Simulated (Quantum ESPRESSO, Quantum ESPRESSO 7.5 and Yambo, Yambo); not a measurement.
**A GW chain in Yambo: Diamond (Fd-3m, 2 atoms a cell)**

Aim: the G0W0 gap of Diamond (Fd-3m, 2 atoms a cell) on PBE, step by step.

Main program and level: Quantum ESPRESSO 7.5 and Yambo 5.3.0; PBE and many-body steps on it, plane waves.

**Experimental background.**

- Gap 5.47 eV: experimental band gap used as input; bulk crystal (quoted in “Enhanced Electron Emission Performance and Air‐Surface Stability in ScO‐Terminated Diamond for Thermionic Energy Converters”, 2024, pmc:11600692).

- Gap 5.5 eV: band gap, experimental literature value; bulk crystal (quoted in “Fermi level pinning by defects can explain the large reported carbon 1s binding energy variations in diamond”, 2019, arxiv:1902.02958).

### 1. The starting structure

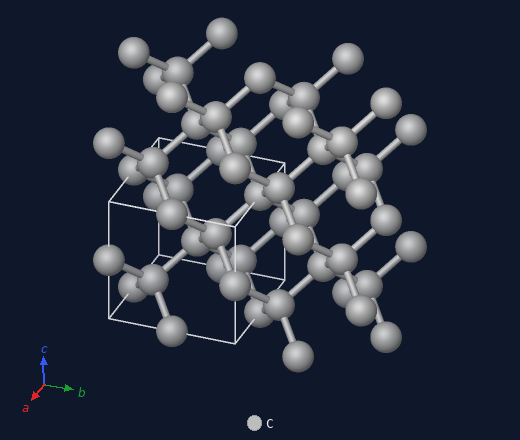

The starting structure, seen from a free direction (carbon light grey). 1×2×2 cells are drawn. This picture shows the conventional cell, with its axes. Some periodic images of atoms are drawn too.

Structure file:

```cif
data_structure
_symmetry_space_group_name_H-M 'P 1'
_symmetry_Int_Tables_number 1
_cell_length_a 2.5221
_cell_length_b 2.5221
_cell_length_c 2.5221
_cell_angle_alpha 60.000
_cell_angle_beta 60.000
_cell_angle_gamma 60.000
_cell_volume 11.34
loop_
_atom_site_label
_atom_site_type_symbol
_atom_site_fract_x
_atom_site_fract_y
_atom_site_fract_z
_atom_site_occupancy
C1 C 0.00000 0.00000 0.00000 1
C2 C 0.25000 0.25000 0.25000 1
```

The cell and positions come from the Crystallography Open Database and are kept as given unless a step says otherwise.

### 2. Ground state

This step: Quantum ESPRESSO 7.5; DFT, PBE, plane waves, norm-conserving pseudopotentials.

The ground-state density comes first.

pw.in reads:

```
&control
  calculation = 'scf'
  prefix = 'x'
  outdir = 'o'
  pseudo_dir = 'pseudo'
/
&system
  ibrav = 0
  nat = 2
  ntyp = 1
  ecutwfc = 74.0
  nbnd = 9
  force_symmorphic = .true.
/
&electrons
  conv_thr = 1e-10
  electron_maxstep = 80
  mixing_beta = 0.5
/
ATOMIC_SPECIES
  C 12.011 C.upf
CELL_PARAMETERS angstrom
  -0.0000000000 1.7833700000 1.7833700000
  1.7833700000 -0.0000000000 1.7833700000
  1.7833700000 1.7833700000 0.0000000000
ATOMIC_POSITIONS crystal
  C 0.0000000000 0.0000000000 0.0000000000
  C 0.2500000000 0.2500000000 0.2500000000
K_POINTS automatic
  10 10 10 0 0 0
```

Run with:

```console
$ OMP_NUM_THREADS=1 mpirun -n 8 pw.x -nk 8 -in pw.in > pw.out
```

Output:

```text
Program PWSCF v.7.5 starts

     This program is part of the open-source Quantum ESPRESSO suite
     for quantum simulation of materials; please cite
         "P. Giannozzi et al., J. Phys.:Condens. Matter 21 395502 (2009);
         "P. Giannozzi et al., J. Phys.:Condens. Matter 29 465901 (2017);
         "P. Giannozzi et al., J. Chem. Phys. 152 154105 (2020);
     in publications or presentations arising from this work. More details at
     Message from routine setup:
     using ibrav=0 with symmetry is DISCOURAGED, use correct ibrav instead

     G-vector sticks info

     bravais-lattice index     =            0
     lattice parameter (alat)  =       4.7660  a.u.
     unit-cell volume          =      76.5510 (a.u.)^3
     number of atoms/cell      =            2
     number of atomic types    =            1
     number of electrons       =         8.00
     number of Kohn-Sham states=            9
     kinetic-energy cutoff     =      74.0000  Ry
     charge density cutoff     =     296.0000  Ry
     scf convergence threshold =      1.0E-10
     mixing beta               =       0.5000
     number of iterations used =            8  plain     mixing
     Exchange-correlation= PBE
                           (   1   4   3   4   0   0   0)

     celldm(1)=   4.766014  celldm(2)=   0.000000  celldm(3)=   0.000000
     celldm(4)=   0.000000  celldm(5)=   0.000000  celldm(6)=   0.000000

     crystal axes: (cart. coord. in units of alat)
               a(1) = (  -0.000000   0.707107   0.707107 )
               a(2) = (   0.707107  -0.000000   0.707107 )
               a(3) = (   0.707107   0.707107   0.000000 )

     reciprocal axes: (cart. coord. in units 2 pi/alat)
               b(1) = ( -0.707107  0.707107  0.707107 )
               b(2) = (  0.707107 -0.707107  0.707107 )
               b(3) = (  0.707107  0.707107 -0.707107 )
     Pseudo is Norm-conserving + core correction, Zval =  4.0
     Generated using ONCVPSP code by D. R. Hamann
     Using radial grid of 1248 points,  4 beta functions with:
     C                 4.00    12.01100     C ( 1.00)

     24 Sym. Ops. (no inversion) found

   Cartesian axes

     site n.     atom                  positions (alat units)
         1        C      tau(   1) = (   0.0000000   0.0000000   0.0000000  )
         2        C      tau(   2) = (   0.3535534   0.3535534   0.3535534  )

     number of k points=    47
                       cart. coord. in units 2pi/alat
        k(    1) = (   0.0000000   0.0000000   0.0000000), wk =   0.0020000
        k(    2) = (   0.0707107   0.0707107  -0.0707107), wk =   0.0160000
        k(    3) = (   0.1414214   0.1414214  -0.1414214), wk =   0.0160000
        k(    4) = (   0.2121320   0.2121320  -0.2121320), wk =   0.0160000
        k(    5) = (   0.2828427   0.2828427  -0.2828427), wk =   0.0160000
        k(    6) = (  -0.3535534  -0.3535534   0.3535534), wk =   0.0080000
        k(    7) = (   0.1414214  -0.0000000   0.0000000), wk =   0.0120000
        k(    8) = (   0.2121320   0.0707107  -0.0707107), wk =   0.0480000
        k(    9) = (   0.2828427   0.1414214  -0.1414214), wk =   0.0480000
        k(   10) = (   0.3535534   0.2121320  -0.2121320), wk =   0.0480000
     [... 35 further rows ...]
        k(   46) = (  -0.0707107  -0.3535534   0.6363961), wk =   0.0480000
        k(   47) = (  -0.7071068   0.2828427   0.0000000), wk =   0.0240000

     Dense  grid:     6615 G-vectors     FFT dimensions: (  27,  27,  27)

     Initial potential from superposition of free atoms

     starting charge       7.9999, renormalised to       8.0000
     Starting wfcs are    8 randomized atomic wfcs +    1 random wfcs

     per-process dynamical memory:     8.3 Mb

     Self-consistent Calculation

     iteration #  1     ecut=    74.00 Ry     beta= 0.50

     total energy              =     -24.07578340 Ry
     estimated scf accuracy    <       0.11539603 Ry

     iteration #  2     ecut=    74.00 Ry     beta= 0.50

     total energy              =     -24.07376316 Ry
     estimated scf accuracy    <       0.01688858 Ry

     iteration #  3     ecut=    74.00 Ry     beta= 0.50

     total energy              =     -24.07527951 Ry
     estimated scf accuracy    <       0.00018064 Ry

     iteration #  4     ecut=    74.00 Ry     beta= 0.50

     total energy              =     -24.07530937 Ry
     estimated scf accuracy    <       0.00000626 Ry

     iteration #  5     ecut=    74.00 Ry     beta= 0.50

     total energy              =     -24.07531039 Ry
     estimated scf accuracy    <       0.00000022 Ry

     iteration #  6     ecut=    74.00 Ry     beta= 0.50

     total energy              =     -24.07531037 Ry
     estimated scf accuracy    <       0.00000008 Ry

     iteration #  7     ecut=    74.00 Ry     beta= 0.50

     total energy              =     -24.07531038 Ry
     estimated scf accuracy    <          6.1E-09 Ry

     iteration #  8     ecut=    74.00 Ry     beta= 0.50

     End of self-consistent calculation

          k = 0.0000 0.0000 0.0000 (   869 PWs)   bands (ev):

    -8.1303  13.3585  13.3585  13.3585  18.9841  18.9841  18.9841  26.6878
    32.6551

          k = 0.0707 0.0707-0.0707 (   845 PWs)   bands (ev):

    -7.8537  11.6837  12.9120  12.9120  19.5708  19.5708  19.9297  26.9242
    33.0996

          k = 0.1414 0.1414-0.1414 (   833 PWs)   bands (ev):

    -7.0288   8.4748  12.0326  12.0326  20.7046  20.7046  21.1406  27.5827
    33.8681

          k = 0.2121 0.2121-0.2121 (   827 PWs)   bands (ev):

     [... further k-points ...]

     highest occupied, lowest unoccupied level (ev):    13.3585   17.5877

!    total energy              =     -24.07531038 Ry
     estimated scf accuracy    <          1.2E-11 Ry

     The total energy is the sum of the following terms:
     one-electron contribution =       8.24760137 Ry
     hartree contribution      =       1.93188887 Ry
     xc contribution           =      -8.68011212 Ry
     ewald contribution        =     -25.57468850 Ry

     convergence has been achieved in   8 iterations

     XML data file, charge density, pseudopotentials, collected wavefunctions

=------------------------------------------------------------------------------=
   JOB DONE.
=------------------------------------------------------------------------------=
```

Run time: 2.1 s. Hardware: 8 MPI ranks of Arm Neoverse N1, shared host; peak memory 0.34 GiB.

This step gave:

```yaml
total_energy: -327.5613 eV
gap: 4.229 eV
k_of_the_valence_top: 0, 0, 0
k_of_the_conduction_bottom: 0, 0.4, 0.4
least_direct_gap: 5.626 eV
```

The gap is indirect, with the least direct gap 1.40 eV higher.

### 3. Bands along the symmetry lines

Levels along a band path, at the cheap level, show where the edges lie and whether the meshes to come will hold them.

pw.in reads:

```
&control
  calculation = 'bands'
  prefix = 'x'
  outdir = 'o'
  pseudo_dir = 'pseudo'
/
&system
  ibrav = 0
  nat = 2
  ntyp = 1
  ecutwfc = 74.0
  nbnd = 10
  force_symmorphic = .true.
/
&electrons
  conv_thr = 1e-9
  electron_maxstep = 80
  diago_full_acc = .true.
  diago_thr_init = 5e-6
/
ATOMIC_SPECIES
  C 12.011 C.upf
CELL_PARAMETERS angstrom
  -0.0000000000 1.7833700000 1.7833700000
  1.7833700000 -0.0000000000 1.7833700000
  1.7833700000 1.7833700000 0.0000000000
ATOMIC_POSITIONS crystal
  C 0.0000000000 0.0000000000 0.0000000000
  C 0.2500000000 0.2500000000 0.2500000000
K_POINTS crystal
  50
  0.00000000 0.00000000 0.00000000 1
  0.06250000 0.00000000 0.06250000 1
  0.12500000 0.00000000 0.12500000 1
  0.18750000 0.00000000 0.18750000 1
  0.25000000 0.00000000 0.25000000 1
  0.31250000 0.00000000 0.31250000 1
  0.37500000 0.00000000 0.37500000 1
  0.43750000 0.00000000 0.43750000 1
  0.50000000 0.00000000 0.50000000 1
  0.51562500 0.03125000 0.51562500 1
  0.53125000 0.06250000 0.53125000 1
  0.54687500 0.09375000 0.54687500 1
  0.56250000 0.12500000 0.56250000 1
  0.57812500 0.15625000 0.57812500 1
  0.59375000 0.18750000 0.59375000 1
  0.60937500 0.21875000 0.60937500 1
  0.62500000 0.25000000 0.62500000 1
  0.37500000 0.37500000 0.75000000 1
  0.32812500 0.32812500 0.65625000 1
  0.28125000 0.28125000 0.56250000 1
  0.23437500 0.23437500 0.46875000 1
  0.18750000 0.18750000 0.37500000 1
  0.14062500 0.14062500 0.28125000 1
  0.09375000 0.09375000 0.18750000 1
  0.04687500 0.04687500 0.09375000 1
  0.00000000 0.00000000 0.00000000 1
  0.06250000 0.06250000 0.06250000 1
  0.12500000 0.12500000 0.12500000 1
  0.18750000 0.18750000 0.18750000 1
  0.25000000 0.25000000 0.25000000 1
  0.31250000 0.31250000 0.31250000 1
  0.37500000 0.37500000 0.37500000 1
  0.43750000 0.43750000 0.43750000 1
  0.50000000 0.50000000 0.50000000 1
  0.50000000 0.46875000 0.53125000 1
  0.50000000 0.43750000 0.56250000 1
  0.50000000 0.40625000 0.59375000 1
  0.50000000 0.37500000 0.62500000 1
  0.50000000 0.34375000 0.65625000 1
  0.50000000 0.31250000 0.68750000 1
  0.50000000 0.28125000 0.71875000 1
  0.50000000 0.25000000 0.75000000 1
  0.50000000 0.21875000 0.71875000 1
  0.50000000 0.18750000 0.68750000 1
  0.50000000 0.15625000 0.65625000 1
  0.50000000 0.12500000 0.62500000 1
  0.50000000 0.09375000 0.59375000 1
  0.50000000 0.06250000 0.56250000 1
  0.50000000 0.03125000 0.53125000 1
  0.50000000 0.00000000 0.50000000 1
```

Output:

```text
[banner, memory and clock lines left out]
Program PWSCF v.7.5 starts

     Atomic positions and unit cell read from directory:
     o/x.save/

     Message from routine setup:
     using ibrav=0 with symmetry is DISCOURAGED, use correct ibrav instead

     G-vector sticks info

     bravais-lattice index     =            0
     lattice parameter (alat)  =       4.7660  a.u.
     unit-cell volume          =      76.5510 (a.u.)^3
     number of atoms/cell      =            2
     number of atomic types    =            1
     number of electrons       =         8.00
     number of Kohn-Sham states=           10
     kinetic-energy cutoff     =      74.0000  Ry
     charge density cutoff     =     296.0000  Ry
     Exchange-correlation= PBE
                           (   1   4   3   4   0   0   0)

     celldm(1)=   4.766014  celldm(2)=   0.000000  celldm(3)=   0.000000
     celldm(4)=   0.000000  celldm(5)=   0.000000  celldm(6)=   0.000000

     crystal axes: (cart. coord. in units of alat)
               a(1) = (  -0.000000   0.707107   0.707107 )
               a(2) = (   0.707107  -0.000000   0.707107 )
               a(3) = (   0.707107   0.707107   0.000000 )

     reciprocal axes: (cart. coord. in units 2 pi/alat)
               b(1) = ( -0.707107  0.707107  0.707107 )
               b(2) = (  0.707107 -0.707107  0.707107 )
               b(3) = (  0.707107  0.707107 -0.707107 )
     Pseudo is Norm-conserving + core correction, Zval =  4.0
     Generated using ONCVPSP code by D. R. Hamann
     Using radial grid of 1248 points,  4 beta functions with:
     C                 4.00    12.01100     C ( 1.00)

     24 Sym. Ops. (no inversion) found

   Cartesian axes

     site n.     atom                  positions (alat units)
         1        C      tau(   1) = (   0.0000000   0.0000000   0.0000000  )
         2        C      tau(   2) = (   0.3535534   0.3535534   0.3535534  )

     number of k points=    50
                       cart. coord. in units 2pi/alat
        k(    1) = (   0.0000000   0.0000000   0.0000000), wk =   0.0400000
        k(    2) = (   0.0000000   0.0883883   0.0000000), wk =   0.0400000
        k(    3) = (   0.0000000   0.1767767   0.0000000), wk =   0.0400000
[...]
[... 38 further rows ...]
        k(   49) = (   0.0441942   0.7071068   0.0000000), wk =   0.0400000
        k(   50) = (   0.0000000   0.7071068   0.0000000), wk =   0.0400000

     Dense  grid:     6615 G-vectors     FFT dimensions: (  27,  27,  27)

     The potential is recalculated from file :
     o/x.save/charge-density

     Starting wfcs are    8 randomized atomic wfcs +    2 random wfcs

     Band Structure Calculation

     End of band structure calculation

          k = 0.0000 0.0000 0.0000 (   869 PWs)   bands (ev):

    -8.1303  13.3585  13.3585  13.3585  18.9841  18.9841  18.9841  26.6878
    32.6551  40.2185

          k = 0.0000 0.0884 0.0000 (   857 PWs)   bands (ev):

    -7.9862  12.8048  12.8048  13.0081  18.8721  19.6614  19.6614  26.7808
    32.9077  37.0016

          k = 0.0000 0.1768 0.0000 (   841 PWs)   bands (ev):

    -7.5547  11.6312  11.6312  12.0337  18.5779  21.2005  21.2005  26.6860
    33.5980  34.2423

          k = 0.0000 0.2652-0.0000 (   833 PWs)   bands (ev):

[...]
k =-0.0000 0.4419 0.0000 (   829 PWs)   bands (ev):

[...]
k = 0.0000 0.5303-0.0000 (   817 PWs)   bands (ev):

[...]
k =-0.0000 0.6187 0.0000 (   810 PWs)   bands (ev):

[...]
k = 0.5303 0.5303-0.0000 (   824 PWs)   bands (ev):

[...]
k = 0.1326 0.7071-0.0000 (   812 PWs)   bands (ev):

[...]
k = 0.0884 0.7071-0.0000 (   814 PWs)   bands (ev):

[...]
k = 0.0442 0.7071 0.0000 (   810 PWs)   bands (ev):

     0.6056   0.6056   6.9628   6.9628  18.3335  18.3335  30.1085  30.1085
    36.5032  36.5032

          k = 0.0000 0.7071 0.0000 (   806 PWs)   bands (ev):

     0.5824   0.5824   7.0431   7.0431  18.1846  18.1846  30.1783  30.1783
    36.5918  36.5918

     XML data file, pseudopotentials, collected wavefunctions
```

The job ended after 1.3 s (8 MPI ranks; peak memory 0.05 GiB; 9.6 s of CPU time).

Numbers from this step:

| Quantity | Value |
| --- | --- |
| gap | 4.190 eV |
| k of the valence top | 0, 0, 0 |
| k of the conduction bottom | 0.375, 0, 0.375 |
| least direct gap | 5.626 eV |

The gap is 4.190 eV, −0.039 eV from the run before at this level.

The electronic bands at the labelled points (eV, zero at the top of the highest filled band; v1 is the highest filled band, c1 the lowest empty one):

```
    point      v4      v3     v2     v1     c1     c2     c3     c4
        Γ  -21.49    0.00   0.00   0.00   5.63   5.63   5.63  13.33
        X  -12.78  -12.78  -6.32  -6.32   4.83   4.83  16.82  16.82
        U  -12.99  -11.74  -9.33  -5.38   5.74  10.80  14.39  15.64
jump to K  -12.99  -11.74  -9.33  -5.38   5.74  10.80  14.39  15.64
        Γ  -21.49    0.00   0.00   0.00   5.63   5.63   5.63  13.33
        L  -15.71  -13.39  -2.81  -2.81   8.52   8.52   8.89  15.71
        W  -11.99  -11.99  -8.33  -8.33  10.68  10.68  12.35  12.35
        X  -12.78  -12.78  -6.32  -6.32   4.83   4.83  16.82  16.82
```

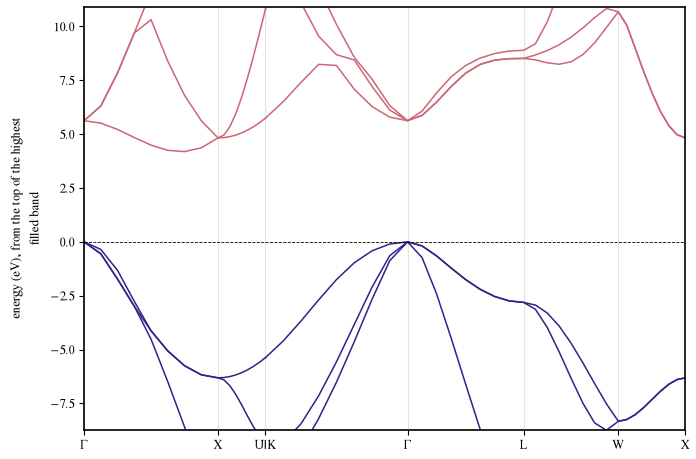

Electronic bands along the path; lines of filled and empty bands in two colours.

### 4. Empty states on the mesh, 8×8×8 mesh, 29 bands

The sums over transitions need many empty states on a uniform mesh; this step solves for them.

pw.in reads:

```
&control
  calculation = 'nscf'
  prefix = 'x'
  outdir = 'o'
  pseudo_dir = 'pseudo'
/
&system
  ibrav = 0
  nat = 2
  ntyp = 1
  ecutwfc = 74.0
  nbnd = 29
  force_symmorphic = .true.
/
&electrons
  conv_thr = 1e-9
  electron_maxstep = 80
  diago_full_acc = .true.
  diago_thr_init = 5e-6
/
ATOMIC_SPECIES
  C 12.011 C.upf
CELL_PARAMETERS angstrom
  -0.0000000000 1.7833700000 1.7833700000
  1.7833700000 -0.0000000000 1.7833700000
  1.7833700000 1.7833700000 0.0000000000
ATOMIC_POSITIONS crystal
  C 0.0000000000 0.0000000000 0.0000000000
  C 0.2500000000 0.2500000000 0.2500000000
K_POINTS automatic
  8 8 8 0 0 0
```

Run with:

```console
$ OMP_NUM_THREADS=1 mpirun -n 8 pw.x -nk 4 -in pw.in > pw.out
```

Output:

```text
[banner, memory and clock lines left out]
Program PWSCF v.7.5 starts

     Atomic positions and unit cell read from directory:
     o/x.save/

     Message from routine setup:
     using ibrav=0 with symmetry is DISCOURAGED, use correct ibrav instead

     bravais-lattice index     =            0
     lattice parameter (alat)  =       4.7660  a.u.
     unit-cell volume          =      76.5510 (a.u.)^3
     number of atoms/cell      =            2
     number of atomic types    =            1
     number of electrons       =         8.00
     number of Kohn-Sham states=           29
     kinetic-energy cutoff     =      74.0000  Ry
     charge density cutoff     =     296.0000  Ry
     Exchange-correlation= PBE
                           (   1   4   3   4   0   0   0)

     celldm(1)=   4.766014  celldm(2)=   0.000000  celldm(3)=   0.000000
     celldm(4)=   0.000000  celldm(5)=   0.000000  celldm(6)=   0.000000

     crystal axes: (cart. coord. in units of alat)
               a(1) = (  -0.000000   0.707107   0.707107 )
               a(2) = (   0.707107  -0.000000   0.707107 )
               a(3) = (   0.707107   0.707107   0.000000 )

     reciprocal axes: (cart. coord. in units 2 pi/alat)
               b(1) = ( -0.707107  0.707107  0.707107 )
               b(2) = (  0.707107 -0.707107  0.707107 )
               b(3) = (  0.707107  0.707107 -0.707107 )
     Pseudo is Norm-conserving + core correction, Zval =  4.0
     Generated using ONCVPSP code by D. R. Hamann
     Using radial grid of 1248 points,  4 beta functions with:
     C                 4.00    12.01100     C ( 1.00)

     24 Sym. Ops. (no inversion) found

   Cartesian axes

     site n.     atom                  positions (alat units)
         1        C      tau(   1) = (   0.0000000   0.0000000   0.0000000  )
         2        C      tau(   2) = (   0.3535534   0.3535534   0.3535534  )

     number of k points=    29
                       cart. coord. in units 2pi/alat
        k(    1) = (   0.0000000   0.0000000   0.0000000), wk =   0.0039062
        k(    2) = (   0.0883883   0.0883883  -0.0883883), wk =   0.0312500
        k(    3) = (   0.1767767   0.1767767  -0.1767767), wk =   0.0312500
[...]
[... 17 further rows ...]
        k(   28) = (  -0.7071068   0.1767767   0.0000000), wk =   0.0468750
        k(   29) = (  -0.7071068   0.3535534   0.0000000), wk =   0.0234375

     Dense  grid:     6615 G-vectors     FFT dimensions: (  27,  27,  27)

     The potential is recalculated from file :
     o/x.save/charge-density

     Starting wfcs are    8 randomized atomic wfcs +   21 random wfcs

     Band Structure Calculation

     End of band structure calculation

          k = 0.0000 0.0000 0.0000 (   869 PWs)   bands (ev):

    -8.1303  13.3585  13.3585  13.3585  18.9841  18.9841  18.9841  26.6878
    32.6551  40.2185  40.2185  40.9884  40.9884  40.9884  48.1681  60.6130
    60.6130  60.6130  81.5255  81.5255  81.5255  85.7548  85.7548  87.9125
    87.9125  87.9125  92.3830  92.3830  92.3831

          k = 0.0884 0.0884-0.0884 (   833 PWs)   bands (ev):

[...]
89.9984  90.5773  90.5773  97.5740  97.5740

          k = 0.1768 0.1768-0.1768 (   821 PWs)   bands (ev):

[...]
34.0790  35.9538  35.9538  38.8541  52.5582  52.5582  56.1464  56.1464
    56.9616  58.0723  72.7373  72.7373  82.4748  83.6347  83.6347  88.5572
    88.5572  89.8818  91.0575  95.0903  96.4409

          k = 0.2652 0.2652-0.2652 (   820 PWs)   bands (ev):

     [... further k-points ...]

     highest occupied, lowest unoccupied level (ev):    13.3585   17.5486

     XML data file, pseudopotentials, collected wavefunctions
```

It took 1.9 s on 8 MPI ranks; peak memory 0.05 GiB; 14 s of CPU time.

This step gave:

| Quantity | Value |
| --- | --- |
| gap | 4.190 eV |
| k of the valence top | 0, 0, 0 |
| k of the conduction bottom | 0, 0.375, 0.375 |
| least direct gap | 5.626 eV |
| k points computed | 29 |
| lowest point of the top converged band, above the valence top | 78.1825 eV |

On this mesh the gap is 4.190 eV.

(Continued in part 2 of 2.)

[Paths, hosts, dates, memory and timing lines, banners, echoed tables and standing remarks are left out of the program output.]

[Logs are printed without paths, hosts, clocks, repeated set-up lines and the standing remarks that a program may print on its own settings, such as how far it seeks lower states.]

[Runs of the session that timed out or met a known fault of the program may be left out.]

[Hosts, paths, dates, database ids (printed as entryN), source tags and the programs' standing remarks are cut or masked in the printed files.]
